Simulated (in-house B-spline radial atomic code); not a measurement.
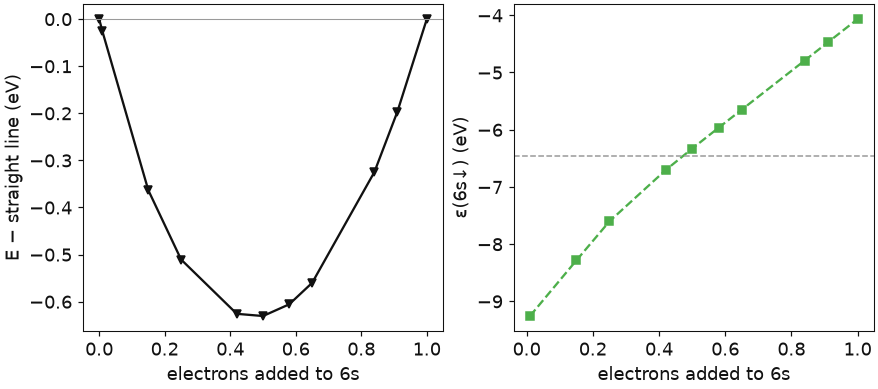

The occupation of the 6s shell is varied from W⁺ ([Xe] 4f14 5d4 6s1 (high spin)) to W ([Xe] 4f14 5d4 6s2 (high spin)), with spherical fractional occupations. The plot shows the total energy less the straight line between the end points, and the eigenvalue of 6s↓ (the dashed line is minus the energy to take the whole electron out). The values are computed.

Was this Hartree-Fock or a semilocal functional, and how does the plot tell?

Answer. It was a semilocal functional (LDA, GGA or meta-GGA): non-relativistic revTPSS, spin-polarised, spherical fractional occupations, point nucleus, basis-set limit, computed with an in-house B-spline radial code. The curve is convex (below the straight line), with the largest deviation among the points computed, −0.63 eV, at 0.5. The end points differ by 6.46 eV, the energy to take the electron out. The eigenvalue, which is the slope of the energy (Janak's theorem), moves from −9.26 eV at 0.01 to −4.07 eV at 1; for a straight line it would stay constant, and a parabola would sag by an eighth of this change, scaled to a whole electron, 0.66 eV. Convexity is the delocalisation error: fractional charges are too low in energy. For an s shell Hartree-Fock would as a rule bend the other way.

Cost: 11 timed runs behind this took 0.16 to 0.24 s of wall time each (median 0.17 s), on one thread (processor not recorded).
